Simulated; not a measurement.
# The crystal structure of Al₂Te₃

Al₂Te₃ in the monoclinic space group P2₁/c, with a = 7.160 Å, b = 12.773 Å, c = 14.278 Å and β = 90.3°. The picture shows the structure after relaxing cell and atoms with PBEsol.

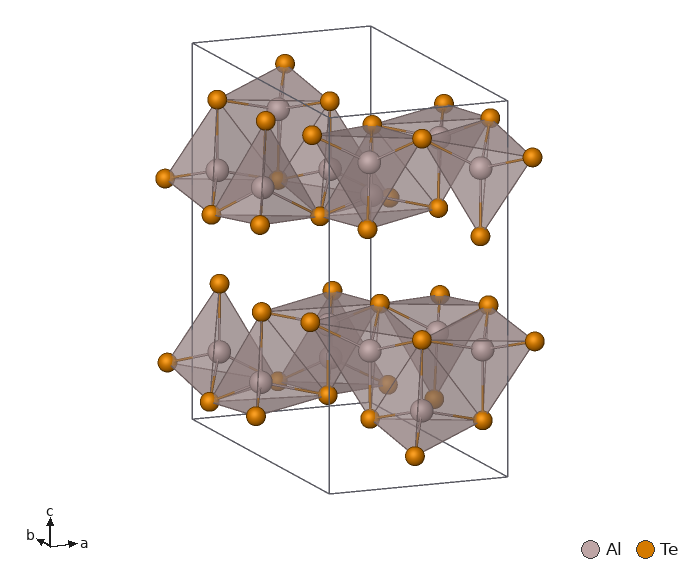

The Al atoms sit inside the shaded polyhedra. The frame is the conventional cell. Atoms beyond the cell are drawn where they complete the neighbours of those inside.

Each Al has four Te neighbours, 2.55–2.68 Å away, at the corners of a distorted tetrahedron. The AlTe₄ tetrahedra share edges and corners with one another. The bonds drawn link the atoms into layers; none run from one layer to the next.

The conventional cell holds 8 formula units in 1305.7 Å³, which makes a density of 4.44 g/cm³. Whether Al₂Te₃ takes this structure at room conditions isn't tested here.

Cost of the run (cell relaxation, PBEsol, Al2Te3, 40 atoms, k-mesh 4×2×2, cutoff 420 eV): 8.9 min of wall time on 4 threads of Intel Xeon Platinum 8488C (Sapphire Rapids), shared host.
